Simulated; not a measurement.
# Lattice vibrations of BaZn along high-symmetry lines

BaZn, cubic, space group Pm3̄m (No. 221), a = 3.991 Å. The plot shows phonons computed with PBEsol from force constants that density-functional perturbation theory gave on 4 × 4 × 4 wavevectors, at the computed lattice constants. The density of states beside it is slightly smoothed.

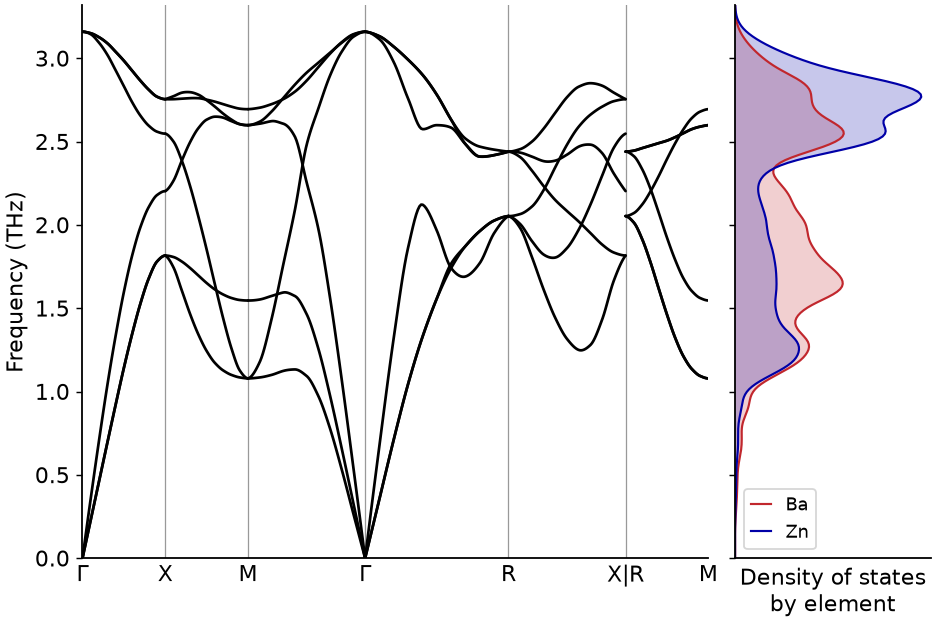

**How many atoms does the primitive cell hold, judging by the number of branches?** Two: there are 6 branches, three for each atom.

**Which of the acoustic branches coincide along a line from Γ?** Along Γ–X, for example, the two lowest branches coincide: they are the transverse acoustic pair, which reaches 1.82 THz at X.

**What is the highest frequency on the path, in THz and in cm⁻¹?** 3.16 THz, which is 105 cm⁻¹.

**What do the slopes of the acoustic branches at Γ tell?** The slopes of the acoustic branches next to Γ give speeds of sound towards X of 1.8 km/s for the two transverse waves and 2.9 km/s for the longitudinal one.

Whether BaZn takes this structure at room conditions isn't tested here.

Run time: 7.6 min on 4 threads of Arm Neoverse V2, shared host (DFPT phonons, PBEsol, BaZn, 2 atoms, k-mesh 12×12×12, cutoff 420 eV, q-mesh 4×4×4).
